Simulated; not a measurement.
# BCl2 (doublet): B3LYP, wB97X-V over a scan of the distance B1–Cl2, cc-pVDZ, part 2 of 2

Gaussian basis; cc-pVDZ, all electrons in the functionals. The steps go on from the part before.

## (16) wB97X-V, 1.937 Å

in.yaml reads:

```yaml
crystal:
  periodic: [false, false, false]
  atoms:
    - {symbol: B, position_ang: [0.000000, -0.727258, 0.083679]}
    - {symbol: Cl, position_ang: [0.000000, 0.160623, -1.637842]}
    - {symbol: Cl, position_ang: [0.000000, 0.061146, 1.612325]}
basis:
  gaussian: {orbitals: cc-pVDZ}
magnetization: {spin_polarized: true, initial_magnetization: 1}
hamiltonian: {xc: {name: wB97X-V}}
```

Started as:

```sh
> dft run in.yaml --threads 1 --pin off --events-out ev --progress --plain --max-ram 2393MiB
```

Standard output, cut to the lines that bear on the results:

```text
Functional definition: wB97X-V
  name "wB97X-V"
  cite "Mardirossian & Head-Gordon, Phys. Chem. Chem. Phys. 16, 9904 (2014) doi:10.1039/C3CP54374A"
  cite "Becke, J. Chem. Phys. 107, 8554 (1997) doi:10.1063/1.475007"
  cite "Vydrov & Van Voorhis, J. Chem. Phys. 133, 244103 (2010) doi:10.1063/1.3521275"
[...]
      + integral(e_c_pw_opposite_spin*poly(b97_u_opposite, cos0, cos1)) + vv10(b, c)
521 factors; integrals over basis functions are off by at most 1.0e-3 eV
126 factors; integrals over basis functions are off by at most 1.9e-5 eV
[...]
mean field -25717.55621864 eV, -945.1027590494 hartree, gradient 6.0e-5 eV, S^2 0.752528; 0 other end points of the search recorded, 0 dependent functions left out
reference -25717.55621790 eV, -945.1027590222 hartree; 20, 19 occupied and 30, 31 virtual orbitals, 521 factors
Total energy: -25717.55621790 eV, -945.1027590222 hartree
```

Run time: 6.5 s. Hardware: 1 thread of Arm Neoverse V1, shared host.

From the report: ⟨S²⟩ of the determinant 0.753 (pure doublet: 0.75).

From 1.720 Å: +7.8 kcal/mol.

## (17) wB97X-V, 2.114 Å

in.yaml reads:

```yaml
crystal:
  periodic: [false, false, false]
  atoms:
    - {symbol: B, position_ang: [0.000000, -0.762457, 0.151928]}
    - {symbol: Cl, position_ang: [0.000000, 0.206556, -1.726903]}
    - {symbol: Cl, position_ang: [0.000000, 0.025947, 1.680574]}
basis:
  gaussian: {orbitals: cc-pVDZ}
magnetization: {spin_polarized: true, initial_magnetization: 1}
hamiltonian: {xc: {name: wB97X-V}}
```

Same command.

Standard output, cut to the lines that bear on the results:

```text
Functional definition: wB97X-V
  name "wB97X-V"
  cite "Mardirossian & Head-Gordon, Phys. Chem. Chem. Phys. 16, 9904 (2014) doi:10.1039/C3CP54374A"
  cite "Becke, J. Chem. Phys. 107, 8554 (1997) doi:10.1063/1.475007"
  cite "Vydrov & Van Voorhis, J. Chem. Phys. 133, 244103 (2010) doi:10.1063/1.3521275"
[...]
      + integral(e_c_pw_opposite_spin*poly(b97_u_opposite, cos0, cos1)) + vv10(b, c)
521 factors; integrals over basis functions are off by at most 1.1e-3 eV
126 factors; integrals over basis functions are off by at most 2.2e-5 eV
[...]
mean field -25716.96313021 eV, -945.0809634515 hartree, gradient 2.2e-5 eV, S^2 0.754242; 0 other end points of the search recorded, 0 dependent functions left out
reference -25716.96312942 eV, -945.0809634225 hartree; 20, 19 occupied and 30, 31 virtual orbitals, 521 factors
Total energy: -25716.96312942 eV, -945.0809634225 hartree
```

It took 7 s on 1 thread of Arm Neoverse V1, shared host.

From the report: ⟨S²⟩ of the determinant 0.754 (pure doublet: 0.75).

From 1.720 Å: +21.5 kcal/mol.

## (18) wB97X-V, 2.342 Å

in.yaml reads:

```yaml
crystal:
  periodic: [false, false, false]
  atoms:
    - {symbol: B, position_ang: [0.000000, -0.807799, 0.239843]}
    - {symbol: Cl, position_ang: [0.000000, 0.265725, -1.841626]}
    - {symbol: Cl, position_ang: [0.000000, -0.019395, 1.768489]}
basis:
  gaussian: {orbitals: cc-pVDZ}
magnetization: {spin_polarized: true, initial_magnetization: 1}
hamiltonian: {xc: {name: wB97X-V}}
```

Launched as before.

Standard output, cut to the lines that bear on the results:

```text
Functional definition: wB97X-V
  name "wB97X-V"
  cite "Mardirossian & Head-Gordon, Phys. Chem. Chem. Phys. 16, 9904 (2014) doi:10.1039/C3CP54374A"
  cite "Becke, J. Chem. Phys. 107, 8554 (1997) doi:10.1063/1.475007"
  cite "Vydrov & Van Voorhis, J. Chem. Phys. 133, 244103 (2010) doi:10.1063/1.3521275"
[...]
      + integral(e_c_pw_opposite_spin*poly(b97_u_opposite, cos0, cos1)) + vv10(b, c)
522 factors; integrals over basis functions are off by at most 1.1e-3 eV
126 factors; integrals over basis functions are off by at most 2.7e-5 eV
[...]
mean field -25716.15886565 eV, -945.0514072742 hartree, gradient 5.9e-5 eV, S^2 0.763474; 0 other end points of the search recorded, 0 dependent functions left out
reference -25716.15886478 eV, -945.0514072421 hartree; 20, 19 occupied and 30, 31 virtual orbitals, 522 factors
Total energy: -25716.15886478 eV, -945.0514072421 hartree
```

Wall time 7 s (1 thread of Arm Neoverse V1, shared host).

From the report: ⟨S²⟩ of the determinant 0.763 (pure doublet: 0.75).

From 1.720 Å: +40.1 kcal/mol.

## (19) wB97X-V, 2.696 Å

in.yaml reads:

```yaml
crystal:
  periodic: [false, false, false]
  atoms:
    - {symbol: B, position_ang: [0.000000, -0.878199, 0.376341]}
    - {symbol: Cl, position_ang: [0.000000, 0.357592, -2.019748]}
    - {symbol: Cl, position_ang: [0.000000, -0.089795, 1.904987]}
basis:
  gaussian: {orbitals: cc-pVDZ}
magnetization: {spin_polarized: true, initial_magnetization: 1}
hamiltonian: {xc: {name: wB97X-V}}
```

Launched as before.

Standard output, cut to the lines that bear on the results:

```text
Functional definition: wB97X-V
  name "wB97X-V"
  cite "Mardirossian & Head-Gordon, Phys. Chem. Chem. Phys. 16, 9904 (2014) doi:10.1039/C3CP54374A"
  cite "Becke, J. Chem. Phys. 107, 8554 (1997) doi:10.1063/1.475007"
  cite "Vydrov & Van Voorhis, J. Chem. Phys. 133, 244103 (2010) doi:10.1063/1.3521275"
[...]
      + integral(e_c_pw_opposite_spin*poly(b97_u_opposite, cos0, cos1)) + vv10(b, c)
523 factors; integrals over basis functions are off by at most 6.1e-4 eV
126 factors; integrals over basis functions are off by at most 3.2e-5 eV
[...]
mean field -25715.21757249 eV, -945.0168153886 hartree, gradient 3.3e-5 eV, S^2 0.802106; 3 other end points of the search recorded, 0 dependent functions left out
reference -25715.21757153 eV, -945.0168153531 hartree; 20, 19 occupied and 30, 31 virtual orbitals, 523 factors
Total energy: -25715.21757153 eV, -945.0168153531 hartree
```

It took 9 s on 1 thread of Arm Neoverse V1, shared host.

From the report: ⟨S²⟩ of the determinant 0.802 (pure doublet: 0.75).

From 1.720 Å: +61.8 kcal/mol.

## (20) wB97X-V, 3.219 Å

in.yaml reads:

```yaml
crystal:
  periodic: [false, false, false]
  atoms:
    - {symbol: B, position_ang: [0.000000, -0.982207, 0.578003]}
    - {symbol: Cl, position_ang: [0.000000, 0.493316, -2.282905]}
    - {symbol: Cl, position_ang: [0.000000, -0.193803, 2.106649]}
basis:
  gaussian: {orbitals: cc-pVDZ}
magnetization: {spin_polarized: true, initial_magnetization: 1}
hamiltonian: {xc: {name: wB97X-V}}
```

The command is unchanged.

Standard output, cut to the lines that bear on the results:

```text
Functional definition: wB97X-V
  name "wB97X-V"
  cite "Mardirossian & Head-Gordon, Phys. Chem. Chem. Phys. 16, 9904 (2014) doi:10.1039/C3CP54374A"
  cite "Becke, J. Chem. Phys. 107, 8554 (1997) doi:10.1063/1.475007"
  cite "Vydrov & Van Voorhis, J. Chem. Phys. 133, 244103 (2010) doi:10.1063/1.3521275"
[...]
      + integral(e_c_pw_opposite_spin*poly(b97_u_opposite, cos0, cos1)) + vv10(b, c)
523 factors; integrals over basis functions are off by at most 6.2e-4 eV
127 factors; integrals over basis functions are off by at most 3.8e-5 eV
[...]
mean field -25714.63155342 eV, -944.9952795850 hartree, gradient 4.1e-6 eV, S^2 0.776250; 4 other end points of the search recorded, 0 dependent functions left out
reference -25714.63155232 eV, -944.9952795445 hartree; 20, 19 occupied and 30, 31 virtual orbitals, 523 factors
Total energy: -25714.63155232 eV, -944.9952795445 hartree
```

Run time: 13 s. Hardware: 1 thread of Arm Neoverse V1, shared host.

From the report: ⟨S²⟩ of the determinant 0.776 (pure doublet: 0.75).

From 1.720 Å: +75.3 kcal/mol.

## (21) wB97X-V, 3.817 Å

in.yaml reads:

```yaml
crystal:
  periodic: [false, false, false]
  atoms:
    - {symbol: B, position_ang: [0.000000, -1.101130, 0.808585]}
    - {symbol: Cl, position_ang: [0.000000, 0.648503, -2.583800]}
    - {symbol: Cl, position_ang: [0.000000, -0.312726, 2.337231]}
basis:
  gaussian: {orbitals: cc-pVDZ}
magnetization: {spin_polarized: true, initial_magnetization: 1}
hamiltonian: {xc: {name: wB97X-V}}
```

The command is unchanged.

Standard output, cut to the lines that bear on the results:

```text
Functional definition: wB97X-V
  name "wB97X-V"
  cite "Mardirossian & Head-Gordon, Phys. Chem. Chem. Phys. 16, 9904 (2014) doi:10.1039/C3CP54374A"
  cite "Becke, J. Chem. Phys. 107, 8554 (1997) doi:10.1063/1.475007"
  cite "Vydrov & Van Voorhis, J. Chem. Phys. 133, 244103 (2010) doi:10.1063/1.3521275"
[...]
      + integral(e_c_pw_opposite_spin*poly(b97_u_opposite, cos0, cos1)) + vv10(b, c)
524 factors; integrals over basis functions are off by at most 6.3e-4 eV
127 factors; integrals over basis functions are off by at most 4.2e-5 eV
[...]
mean field -25714.45401243 eV, -944.9887550740 hartree, gradient 7.9e-6 eV, S^2 0.753177; 5 other end points of the search recorded, 0 dependent functions left out
reference -25714.45401122 eV, -944.9887550296 hartree; 20, 19 occupied and 30, 31 virtual orbitals, 524 factors
Total energy: -25714.45401122 eV, -944.9887550296 hartree
```

Run time: 15 s. Hardware: 1 thread of Arm Neoverse V1, shared host.

From the report: ⟨S²⟩ of the determinant 0.753 (pure doublet: 0.75).

From 1.720 Å: +79.4 kcal/mol.

## (22) wB97X-V, 4.543 Å

in.yaml reads:

```yaml
crystal:
  periodic: [false, false, false]
  atoms:
    - {symbol: B, position_ang: [0.000000, -1.245508, 1.088522]}
    - {symbol: Cl, position_ang: [0.000000, 0.836908, -2.949100]}
    - {symbol: Cl, position_ang: [0.000000, -0.457104, 2.617168]}
basis:
  gaussian: {orbitals: cc-pVDZ}
magnetization: {spin_polarized: true, initial_magnetization: 1}
hamiltonian: {xc: {name: wB97X-V}}
```

Launched as before.

Standard output, cut to the lines that bear on the results:

```text
Functional definition: wB97X-V
  name "wB97X-V"
  cite "Mardirossian & Head-Gordon, Phys. Chem. Chem. Phys. 16, 9904 (2014) doi:10.1039/C3CP54374A"
  cite "Becke, J. Chem. Phys. 107, 8554 (1997) doi:10.1063/1.475007"
  cite "Vydrov & Van Voorhis, J. Chem. Phys. 133, 244103 (2010) doi:10.1063/1.3521275"
[...]
      + integral(e_c_pw_opposite_spin*poly(b97_u_opposite, cos0, cos1)) + vv10(b, c)
523 factors; integrals over basis functions are off by at most 6.3e-4 eV
127 factors; integrals over basis functions are off by at most 4.4e-5 eV
[...]
mean field -25714.40184163 eV, -944.9868378325 hartree, gradient 6.0e-6 eV, S^2 0.751753; 5 other end points of the search recorded, 0 dependent functions left out
reference -25714.40184035 eV, -944.9868377854 hartree; 20, 19 occupied and 30, 31 virtual orbitals, 523 factors
Total energy: -25714.40184035 eV, -944.9868377854 hartree
```

Run time: 22 s. Hardware: 1 thread of Arm Neoverse V1, shared host.

From the report: ⟨S²⟩ of the determinant 0.752 (pure doublet: 0.75).

From 1.720 Å: +80.6 kcal/mol.

## (23) wB97X-V, 5.709 Å

in.yaml reads:

```yaml
crystal:
  periodic: [false, false, false]
  atoms:
    - {symbol: B, position_ang: [0.000000, -1.477389, 1.538117]}
    - {symbol: Cl, position_ang: [0.000000, 1.139498, -3.535795]}
    - {symbol: Cl, position_ang: [0.000000, -0.688985, 3.066763]}
basis:
  gaussian: {orbitals: cc-pVDZ}
magnetization: {spin_polarized: true, initial_magnetization: 1}
hamiltonian: {xc: {name: wB97X-V}}
```

The command is unchanged.

Standard output, cut to the lines that bear on the results:

```text
Functional definition: wB97X-V
  name "wB97X-V"
  cite "Mardirossian & Head-Gordon, Phys. Chem. Chem. Phys. 16, 9904 (2014) doi:10.1039/C3CP54374A"
  cite "Becke, J. Chem. Phys. 107, 8554 (1997) doi:10.1063/1.475007"
  cite "Vydrov & Van Voorhis, J. Chem. Phys. 133, 244103 (2010) doi:10.1063/1.3521275"
[...]
      + integral(e_c_pw_opposite_spin*poly(b97_u_opposite, cos0, cos1)) + vv10(b, c)
523 factors; integrals over basis functions are off by at most 6.3e-4 eV
127 factors; integrals over basis functions are off by at most 4.7e-5 eV
[...]
mean field -25714.38251783 eV, -944.9861276958 hartree, gradient 4.3e-6 eV, S^2 0.751735; 5 other end points of the search recorded, 0 dependent functions left out
reference -25714.38251640 eV, -944.9861276431 hartree; 20, 19 occupied and 30, 31 virtual orbitals, 523 factors
Total energy: -25714.38251640 eV, -944.9861276431 hartree
```

It took 20 s on 1 thread of Arm Neoverse V1, shared host.

From the report: ⟨S²⟩ of the determinant 0.752 (pure doublet: 0.75).

From 1.720 Å: +81.0 kcal/mol.

## (24) The comparison

The yardstick is UCCSDT(Q), where the cluster series has nearly closed. It comes from earlier runs at the same points. Energies in kcal/mol, counted from 1.720 Å; blanks weren't run or aren't comparable.

| level | 1.409 Å | 1.548 Å | 1.720 Å | 1.937 Å | 2.114 Å | 2.342 Å | 2.696 Å | 3.219 Å | 3.817 Å | 4.543 Å | 5.709 Å |
| --- | --- | --- | --- | --- | --- | --- | --- | --- | --- | --- | --- |
| UCCSDT(Q) | 59.9 | 16.0 | 0.0 | 6.5 | 19.4 | 36.9 | 57.3 | 67.8 | 69.6 |  |  |
| B3LYP | 56.0 | 14.6 | 0.0 | 6.5 | 18.7 | 35.4 | 55.7 | 70.2 | 76.2 | 78.6 | 79.4 |
| wB97X-V | 55.8 | 14.2 | 0.0 | 7.8 | 21.5 | 40.1 | 61.8 | 75.3 | 79.4 | 80.6 | 81.0 |

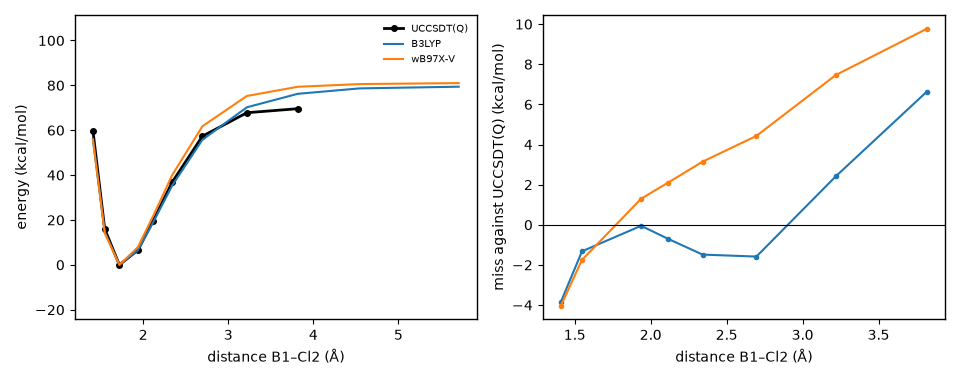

Left: the curves (the axis may cut off levels that run far away). Right: misses against UCCSDT(Q), in the same colours.

Largest miss and mean time a point (UCCSDT(Q) took 97 s a point; shared hosts):

| level | largest miss (kcal/mol) | where | time a point |
| --- | --- | --- | --- |
| B3LYP | +6.6 | 3.817 Å | 3 s |
| wB97X-V | +9.8 | 3.817 Å | 11 s |

## (25) Outcome

The summary covers parts 1 to 2.

| quantity | value |
| --- | --- |
| span of the UCCSDT(Q) curve (points where it is known) | 69.6 kcal/mol |
| largest miss, B3LYP | +6.6 kcal/mol (3.817 Å) |
| largest miss, wB97X-V | +9.8 kcal/mol (3.817 Å) |

Misses are known at 8 of 10 points at best, and only functionals with that many are ranked. Of the functionals, B3LYP keep the smallest largest miss at the points compared (at most 6.6 kcal/mol) and wB97X-V strays most (9.8 kcal/mol, at 3.817 Å). Functionals and the yardstick converge differently with the basis, so part of each miss in cc-pVDZ is the basis.
